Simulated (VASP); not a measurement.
**Run report: Li2Se, geometry relaxation (part 1 of 2)**

The run: geometry relaxation of Li2Se (Fm-3m, 3 atoms in the cell). Method and program: Kohn-Sham DFT of a periodic cell, optB86b-vdW, VASP PAW PBE potentials, recommended, no spin polarisation (VASP 6.6.1).

The structure derives from an entry of the Crystallography Open Database.

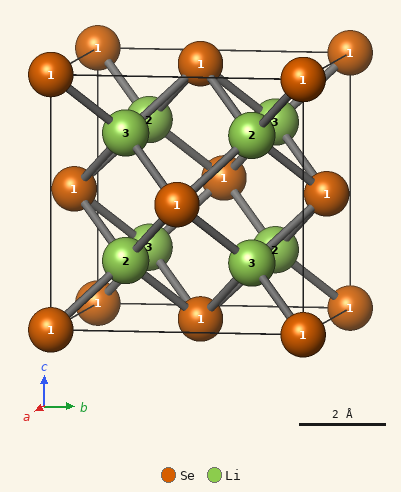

**Figure 1.** The input geometry (ball-and-stick view of the cell 4 times as large as that of the calculation, set on its symmetry axes, seen slightly off an axis; atoms are numbered from 1 in the order of the input). Near neighbours in the crystal (not all of them lie inside the picture): Se has 8 Li at 2.60 Å; Li has 4 Se at 2.60 Å.

INCAR:
```
PREC = Accurate
ENCUT = 600
EDIFF = 1E-7
ISMEAR = -1
SIGMA = 0.05
LREAL = False
LASPH = True
NELM = 80
ALGO = Normal
ISIF = 3
LWAVE = False
LCHARG = False
GGA = MK
LUSE_VDW = True
AGGAC = 0.0
PARAM1 = 0.1234
PARAM2 = 1.0
IBRION = 2
NSW = 40
EDIFFG = -0.01
```

KPOINTS:
```
regular mesh
0
Gamma
  8 8 8
```

POSCAR:
```
Li2Se
1.0
    0.0000000000      3.0025000000      3.0025000000
    3.0025000000      0.0000000000      3.0025000000
    3.0025000000      3.0025000000      0.0000000000
Se Li
1 2
Direct
    0.0000000000      0.0000000000      0.0000000000
    0.7500000000      0.7500000000      0.7500000000
    0.2500000000      0.2500000000      0.2500000000
```

Launched with:
```bash
cat potpaw_PBE.64/Se/POTCAR potpaw_PBE.64/Li_sv/POTCAR > POTCAR
mpirun -np 1 vasp_std > vasp.out
```

OSZICAR:
```
N       E                     dE             d eps       ncg     rms          rms(c)
DAV:   1     0.434918363107E+02    0.43492E+02   -0.62422E+03   580   0.130E+03
DAV:   2    -0.215345934817E+01   -0.45645E+02   -0.43005E+02   752   0.200E+02
DAV:   3    -0.768491868084E+01   -0.55315E+01   -0.55136E+01   948   0.561E+01
DAV:   4    -0.808451753328E+01   -0.39960E+00   -0.39910E+00   910   0.138E+01
DAV:   5    -0.808915563026E+01   -0.46381E-02   -0.46376E-02   800   0.172E+00    0.273E+00
DAV:   6    -0.788936888165E+01    0.19979E+00   -0.37748E-01   624   0.273E+00    0.166E+00
DAV:   7    -0.787456273151E+01    0.14806E-01   -0.17303E-01   782   0.202E+00    0.731E-01
DAV:   8    -0.788225336531E+01   -0.76906E-02   -0.22689E-02   716   0.110E+00    0.209E-01
DAV:   9    -0.788223460718E+01    0.18758E-04   -0.15503E-03   798   0.232E-01    0.108E-01
DAV:  10    -0.788255839183E+01   -0.32378E-03   -0.57702E-04   618   0.162E-01    0.441E-02
DAV:  11    -0.788256052194E+01   -0.21301E-05   -0.20054E-05   780   0.386E-02    0.190E-02
DAV:  12    -0.788256617179E+01   -0.56498E-05   -0.16035E-05   654   0.250E-02    0.806E-03
DAV:  13    -0.788256532800E+01    0.84379E-06   -0.15665E-06   768   0.958E-03    0.224E-03
DAV:  14    -0.788256512948E+01    0.19853E-06   -0.84615E-08   642   0.278E-03    0.267E-04
DAV:  15    -0.788256515517E+01   -0.25691E-07   -0.22232E-08   326   0.136E-03
   1 F= -.78825652E+01 E0= -.78825652E+01  d E =-.788257E+01
       N       E                     dE             d eps       ncg     rms          rms(c)
DAV:   1    -0.788436926275E+01   -0.18041E-02   -0.24356E-02   608   0.114E+00    0.216E-01
DAV:   2    -0.788337624132E+01    0.99302E-03   -0.35720E-03   718   0.467E-01    0.118E-01
DAV:   3    -0.788316023784E+01    0.21600E-03   -0.77068E-04   626   0.158E-01    0.515E-02
DAV:   4    -0.788315049629E+01    0.97415E-05   -0.39482E-05   974   0.464E-02    0.183E-02
DAV:   5    -0.788315060243E+01   -0.10614E-06   -0.79051E-06  1060   0.209E-02    0.828E-03
DAV:   6    -0.788314967411E+01    0.92833E-06   -0.78557E-07   898   0.885E-03    0.145E-03
DAV:   7    -0.788314961154E+01    0.62566E-07   -0.14169E-07   452   0.280E-03
   2 F= -.78831496E+01 E0= -.78831496E+01  d E =-.584456E-03
       N       E                     dE             d eps       ncg     rms          rms(c)
DAV:   1    -0.788414774226E+01   -0.99807E-03   -0.16979E-02   608   0.954E-01    0.181E-01
DAV:   2    -0.788345882033E+01    0.68892E-03   -0.25174E-03   726   0.389E-01    0.992E-02
DAV:   3    -0.788330725872E+01    0.15156E-03   -0.53518E-04   622   0.132E-01    0.431E-02
DAV:   4    -0.788330057600E+01    0.66827E-05   -0.27163E-05   964   0.385E-02    0.155E-02
DAV:   5    -0.788330074923E+01   -0.17323E-06   -0.54141E-06  1066   0.176E-02    0.694E-03
DAV:   6    -0.788330003197E+01    0.71726E-06   -0.52478E-07   792   0.748E-03    0.123E-03
DAV:   7    -0.788329997783E+01    0.54140E-07   -0.11437E-07   456   0.263E-03
   3 F= -.78833000E+01 E0= -.78833000E+01  d E =-.734823E-03
```

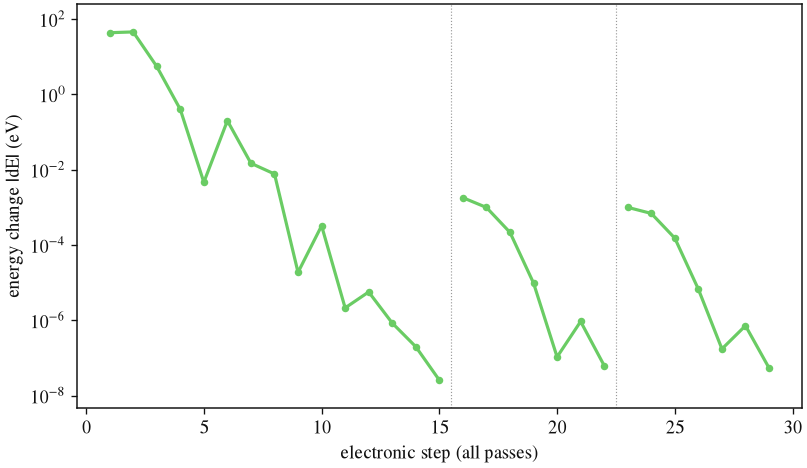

**Figure 2.** Convergence of the self-consistent field: energy change |dE| against the electronic step. Each stretch between dotted lines is the SCF of one geometry step of a relaxation. The 3 ionic steps take 7 to 15 electronic steps each. The density is held fixed in the first few steps, and dE rises again when its update begins.

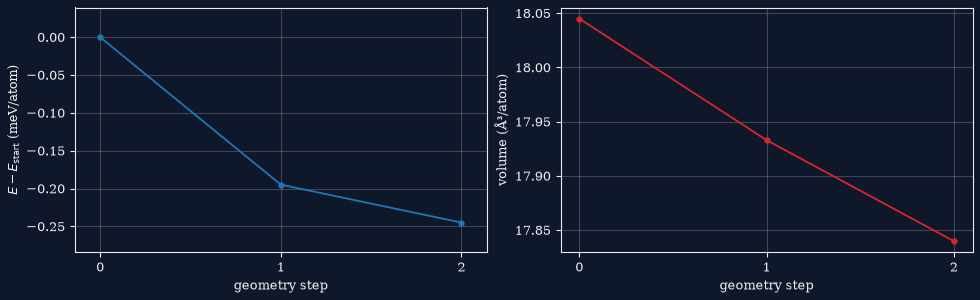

**Figure 3.** Progress of the relaxation, step by step (steps are counted from 0). No atom moves by more than 0.005 Å relative to the cell. Cell: a = b = c 6.005 → 5.982 Å (−0.4 %). Volume −1.1 %. Among the contacts that change: Se1–Li2 2.600 → 2.590 Å. The space group stays Fm-3m (No. 225). The energy falls by 0.2 meV per atom in 2 geometry steps. All forces vanish by symmetry, so only the cell relaxes. (Atoms are counted from 1 in the order of the input.)

Parts of OUTCAR:
```
PREC = Accurate
   ENCUT = 600
   EDIFF = 1E-7
   ISMEAR = -1
   LREAL = False
   LASPH = True
   NELM = 80
   ISIF = 3
   GGA = MK
   IBRION = 2
   NSW = 40
   EDIFFG = -0.01

 ion  position               nearest neighbor table
   1  0.000  0.000  0.000-   2 2.60   3 2.60   2 2.60   2 2.60   2 2.60   3 2.60   3 2.60   3 2.60

   2  0.750  0.750  0.750-   1 2.60   1 2.60   1 2.60   1 2.60
   3  0.250  0.250  0.250-   1 2.60   1 2.60   1 2.60   1 2.60

  LATTYP: Found a face centered cubic cell.
 ALAT       =     6.0050000000

  Lattice vectors:

 A1 = (   0.0000000000,   3.0025000000,   3.0025000000)
 A2 = (   3.0025000000,   0.0000000000,   3.0025000000)
 A3 = (   3.0025000000,   3.0025000000,   0.0000000000)

Analysis of symmetry for initial positions (statically):
=====================================================================
 Subroutine PRICEL returns:
 Original cell was already a primitive cell.

 Routine SETGRP: Setting up the symmetry group for a
 face centered cubic supercell.

 Subroutine GETGRP returns: Found 48 space group operations
 (whereof 48 operations were pure point group operations)
 out of a pool of 48 trial point group operations.

The static configuration has the point symmetry O_h .

Analysis of symmetry for dynamics (positions and initial velocities):
=====================================================================
 Subroutine PRICEL returns:
 Original cell was already a primitive cell.

 Routine SETGRP: Setting up the symmetry group for a
 face centered cubic supercell.

 Subroutine GETGRP returns: Found 48 space group operations
 (whereof 48 operations were pure point group operations)
 out of a pool of 48 trial point group operations.

The dynamic configuration has the point symmetry O_h .

 Subroutine INISYM returns: Found 48 space group operations
 (whereof 48 operations are pure point group operations),
 and found     1 'primitive' translations

----------------------------------------------------------------------------------------

                                     Primitive cell

  volume of cell :      54.1351

  direct lattice vectors                    reciprocal lattice vectors
     0.000000000  3.002500000  3.002500000    -0.166527893  0.166527893  0.166527893
     3.002500000  0.000000000  3.002500000     0.166527893 -0.166527893  0.166527893
     3.002500000  3.002500000  0.000000000     0.166527893  0.166527893 -0.166527893

  length of vectors
     4.246176221  4.246176221  4.246176221     0.288434772  0.288434772  0.288434772

  position of ions in fractional coordinates (direct lattice)
     0.000000000  0.000000000  0.000000000
     0.750000000  0.750000000  0.750000000
     0.250000000  0.250000000  0.250000000

  ion indices of the primitive-cell ions
   primitive index   ion index
                 1           1
                 2           2
                 3           3

----------------------------------------------------------------------------------------

 KPOINTS: regular mesh

Automatic generation of k-mesh.
 Grid dimensions read from file:
 generate k-points for:    8    8    8

 Generating k-lattice:

  Cartesian coordinates                     Fractional coordinates (reciprocal lattice)
    -0.020815987  0.020815987  0.020815987     0.125000000  0.000000000  0.000000000
     0.020815987 -0.020815987  0.020815987     0.000000000  0.125000000  0.000000000
     0.020815987  0.020815987 -0.020815987     0.000000000  0.000000000  0.125000000

  Length of vectors
     0.036054347  0.036054347  0.036054347

  Shift w.r.t. Gamma in fractional coordinates (k-lattice)
     0.000000000  0.000000000  0.000000000

 Subroutine IBZKPT returns following result:
 ===========================================

 Found     29 irreducible k-points:

 Following reciprocal coordinates:
            Coordinates               Weight
  0.000000  0.000000  0.000000      1.000000
  0.125000  0.000000  0.000000      8.000000
  0.250000  0.000000  0.000000      8.000000
  0.375000  0.000000  0.000000      8.000000
  0.500000  0.000000  0.000000      4.000000
  0.125000  0.125000  0.000000      6.000000
  0.250000  0.125000  0.000000     24.000000
  0.375000  0.125000  0.000000     24.000000
  0.500000  0.125000  0.000000     24.000000
 -0.375000  0.125000  0.000000     24.000000
 -0.250000  0.125000  0.000000     24.000000
 -0.125000  0.125000  0.000000     12.000000
  0.250000  0.250000  0.000000      6.000000
  0.375000  0.250000  0.000000     24.000000
  0.500000  0.250000  0.000000     24.000000
 -0.375000  0.250000  0.000000     24.000000
 -0.250000  0.250000  0.000000     12.000000
  0.375000  0.375000  0.000000      6.000000
  0.500000  0.375000  0.000000     24.000000
 -0.375000  0.375000  0.000000     12.000000
  0.500000  0.500000  0.000000      3.000000
  0.375000  0.250000  0.125000     24.000000
  0.500000  0.250000  0.125000     48.000000
 -0.375000  0.250000  0.125000     24.000000
 [... further k-points ...]
   k-points           NKPTS =     29   k-points in BZ     NKDIM =     29   number of bands    NBANDS=     10
   number of dos      NEDOS =    301   number of ions     NIONS =      3
   total plane-waves  NPLWV =  46656
   dimension x,y,z NGX =    36 NGY =   36 NGZ =   36
   dimension x,y,z NGXF=    72 NGYF=   72 NGZF=   72
   ions per type =               1   2
   NGX,Y,Z   is equivalent  to a cutoff of  14.09, 14.09, 14.09 a.u.
   NGXF,Y,Z  is equivalent  to a cutoff of  28.19, 28.19, 28.19 a.u.
 SYSTEM =  unknown system
   PREC   = accura    normal or accurate (medium, high low for compatibility)
   ISTART =      0    job   : 0-new  1-cont  2-samecut
   ICHARG =      2    charge: 1-file 2-atom 10-const
   ISPIN  =      1    spin polarized calculation?
   LNONCOLLINEAR =      F non collinear calculations
   LSORBIT =      F    spin-orbit coupling
   LASPH  =      T    aspherical Exc in radial PAW
   ENCUT  =  600.0 eV  44.10 Ry    6.64 a.u.   8.48  8.48  8.48*2*pi/ulx,y,z
   NELM   =     80;   NELMIN=  2; NELMDL= -5     # of ELM steps
   EDIFF  = 0.1E-06   stopping-criterion for ELM
   LREAL  =      F    real-space projection
   EDIFFG = -.1E-01   stopping-criterion for IOM
   NSW    =     40    number of steps for IOM
   IBRION =      2    ionic relax: 0-MD 1-quasi-New 2-CG
   NFREE  =      1    steps in history (QN), initial steepest desc. (CG)
   ISIF   =      3    stress and relaxation
   ISYM   =      2    0-nonsym 1-usesym 2-fastsym
   POTIM  = 0.5000    time-step for ionic-motion
   TEBEG  =    0.0;   TEEND  =   0.0 temperature during run
   PSTRESS=    0.0 pullay stress
   NELECT =      12.0000    total number of electrons
   NUPDOWN=      -1.0000    fix difference up-down
   EMIN   =  10.00;   EMAX   =-10.00  energy-range for DOS
   EFERMI =   0.00;   METHOD = LEGACY
   ISMEAR =    -1;   SIGMA  =   0.05  broadening in eV -4-tet -1-fermi 0-gaus
   EFERMI_NEDOS =   21; number of points for ismear=-14 and -15
   IALGO  =     38    algorithm
   IMIX   =      4    mixing-type and parameters
     AMIX     =   0.40;   BMIX     =  1.00
     AMIX_MAG =   1.60;   BMIX_MAG =  1.00
  volume/ion in A,a.u.               =      18.05       121.77
  Fermi-wavevector in a.u.,A,eV,Ry     =   0.990776  1.872296 13.355989  0.981637
  Thomas-Fermi vector in A             =   2.122471
   LORBIT       =      0    0 simple, 1 ext, 2 COOP (PROOUT), +10 PAW based schemes
   GGA     = MK    functional components
   LHFCALC =     F    Hartree Fock is set to
   AEXX    =    0.0000 exact exchange contribution
   IVDW_NL    =     1    kernel type
   BPARAM     = 6.3000
   IVDW    =     0    specifies the selected vdW correction
   LEPSILON=     F    determine dielectric tensor
   LRPA    =     F    only Hartree local field effects (RPA)
 conjugate gradient relaxation of ions
 non-spin polarized calculation
  energy-cutoff  :      600.00
  volume of cell :       54.14
```
